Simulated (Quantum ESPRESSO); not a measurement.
# Band structure of WS₂

WS₂ (space group P6₃/mmc, No. 194), a = 3.153 Å and c = 12.323 Å. The plot shows bands computed with PBE in Quantum ESPRESSO (a plane-wave cutoff of 544 eV and 12 × 12 × 4 k-points). Zero is the top of the valence band.

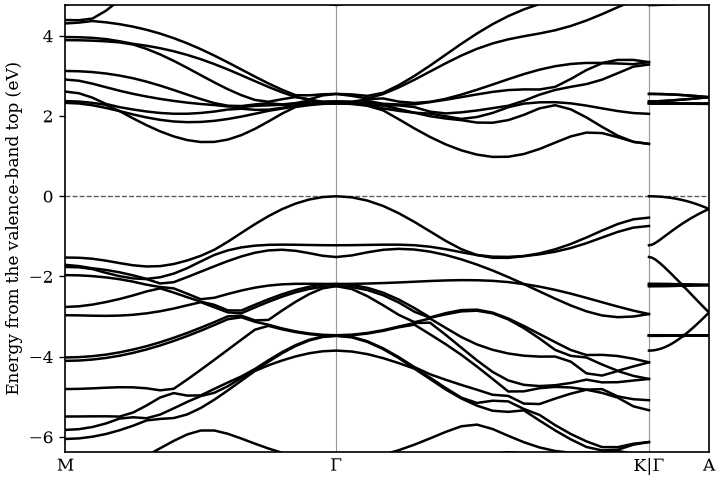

Along this path the valence-band top lies at Γ and the conduction-band bottom between K and Γ (about 50 % of the way from K). The gap between them is 0.98 eV and indirect; the smallest vertical gap is 1.84 eV, at K. Gaps from PBE tend to fall short of measured ones, often by a third or more. The run leaves out spin–orbit coupling, which for W splits and shifts bands noticeably.

| point | highest filled (eV) | lowest empty (eV) | difference (eV) |
| --- | --- | --- | --- |
| M | −1.53 | 2.33 | 3.86 |
| Γ | 0.00 | 2.31 | 2.31 |
| K | −0.53 | 1.30 | 1.84 |
| A | −0.32 | 2.31 | 2.62 |

Wall times in the study that this comes from, which may hold more runs than are used here (Quantum ESPRESSO's pw.x, PBE, WS2, 6 atoms, cutoff 544.2 eV), all on 4 MPI ranks of Intel Xeon 6975P-C (Granite Rapids), shared host:

| run | k-mesh | wall time |
| --- | --- | --- |
| SCF | 12×12×4 | 38 s |
| bands at fixed density | – | 20 s |

Each time is that of one step. Some steps read the files of earlier runs, which need not all be listed here.

[This study's Quantum ESPRESSO runs used version 7.5.]
